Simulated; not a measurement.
## Geometry relaxation of CO

System: CO.
Method: RKS PBE0-D4/def2-TZVP.

Figures and captions count atoms from 1; the log counts them from 0 in places.

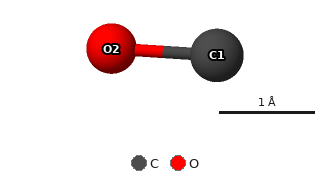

The input geometry (ball-and-stick view, seen at a tilt; atoms are numbered from 1 in the order of the input). Bond lengths as drawn: C–O 1.12 Å.

**Input**
```yaml
crystal:
  periodic: [false, false, false]
  atoms:
    - {symbol: C, position_ang: [-0.523707, -0.206003, -3.386625]}
    - {symbol: O, position_ang: [-0.357378, -0.147260, -2.276668]}
basis:
  gaussian: {orbitals: def2-TZVP}
hamiltonian: {xc: pbe0, dispersion: d4}
relax: {f_tol: 0.005, max_steps: 200}
```

Launched with:
```bash
dft run in.yaml --threads 4 --pin off --events-out ev --progress --plain --max-ram 9574MiB
```

**What the program printed**
```
Functional definition: PBE0
  name "PBE0"
  cite "Adamo & Barone, J. Chem. Phys. 110, 6158 (1999) doi:10.1063/1.478522"
  cite "Perdew, Burke & Ernzerhof, Phys. Rev. Lett. 77, 3865 (1996) doi:10.1103/PhysRevLett.77.3865"
  parent pbe
  parameter a = 0.25
  parameter kappa = 0.804
  parameter beta = 0.06672455060314922
  exchange = (1 - a)*pbe_x(kappa = kappa, mu = beta*pi^2/3) + a*exact_x
  correlation = pbe_c(beta = beta)
331 factors; their error is unknown
mean field evaluation 1: about -3079.5649 eV, gradient 3.2e1 eV
mean field evaluation 2: about -3075.7979 eV, gradient 5.7e1 eV
mean field evaluation 4: about -3081.1593 eV, gradient 6.3e-1 eV
mean field evaluation 8: about -3081.1718 eV, gradient 1.5e-1 eV
mean field -3081.17182890 eV, -113.2309762188 hartree, gradient 2.3e-5 eV, S^2 0.000000; 0 other end points of the search recorded, 0 dependent functions left out
the calculation of the forces begins
reference -3081.17184485 eV, -113.2309768049 hartree; 7, 7 occupied and 55, 55 virtual orbitals, 331 factors
relax step   1: F+E_penalty+E_count = -3081.18042847 eV  Δ(F+E_penalty+E_count) = +0.000e0 eV  max|allowed force component| = 6.238e-2 eV/Å  Δτ_max = 0.0000 Å  (23 SCF iters, accepted)
these checks for a lower state are left out or cut short: starts, cluster_reference, orbital_swaps, neighbouring_geometries, increment
331 factors; their error is unknown
mean field evaluation 16: about -3081.1600 eV, gradient 1.5e-1 eV
mean field -3081.17184466 eV, -113.2309767979 hartree, gradient 1.9e-5 eV, S^2 0.000000; 0 other end points of the search recorded, 0 dependent functions left out
the calculation of the forces begins
reference -3081.17186061 eV, -113.2309773840 hartree; 7, 7 occupied and 55, 55 virtual orbitals, 331 factors
relax step   2: F+E_penalty+E_count = -3081.18044427 eV  Δ(F+E_penalty+E_count) = -1.580e-5 eV  max|allowed force component| = 1.072e-3 eV/Å  Δτ_max = 0.0003 Å  (27 SCF iters, accepted)
331 factors; their error is unknown
mean field evaluation 32: about -3075.8175 eV, gradient 5.7e1 eV
mean field -3081.17184466 eV, -113.2309767979 hartree, gradient 1.9e-5 eV, S^2 0.000000; 1 other end points of the search recorded, 0 dependent functions left out
the calculation of the forces begins
reference -3081.17186061 eV, -113.2309773840 hartree; 7, 7 occupied and 55, 55 virtual orbitals, 331 factors
Total energy: -3081.18046021 eV, -113.2312934137 hartree
Atom 0 at    -0.523669    -0.205990    -3.386374 Å, force    -0.000161    -0.000057    -0.001072 eV/Å
Atom 1 at    -0.357416    -0.147273    -2.276919 Å, force     0.000161     0.000057     0.001072 eV/Å
Dipole moment:     0.003937     0.001390     0.026273 e Å
```

**Trajectory as extended XYZ (Å, eV, eV/Å), 2 frames, from step=1 to step=2**
```
2
Properties=species:S:1:pos:R:3:forces:R:3 step=1 energy=-3081.18043
C    -0.5237   -0.2060   -3.3866    0.0093   0.0033   0.0624
O    -0.3574   -0.1473   -2.2767   -0.0093  -0.0033  -0.0624
2
Properties=species:S:1:pos:R:3:forces:R:3 step=2 energy=-3081.18044
C    -0.5237   -0.2060   -3.3864   -0.0002  -0.0001  -0.0011
O    -0.3574   -0.1473   -2.2769    0.0002   0.0001   0.0011
```

**Results in brief**

- outcome: converged
- total energy: −3081.1805 eV
- mean-field energy: −3081.1719 eV
- dispersion energy: −0.0086 eV
- SCF solution under orbital rotations: stable
- largest force (length of the vector) at the end: 0.001 eV/Å
- dipole moment: 0.13 D
- hardware: 4 threads of Intel Xeon, 31 GiB of memory available, shared host
- wall time: 0.55 s (CPU time 1.4 s)
- peak memory: 0.49 GiB
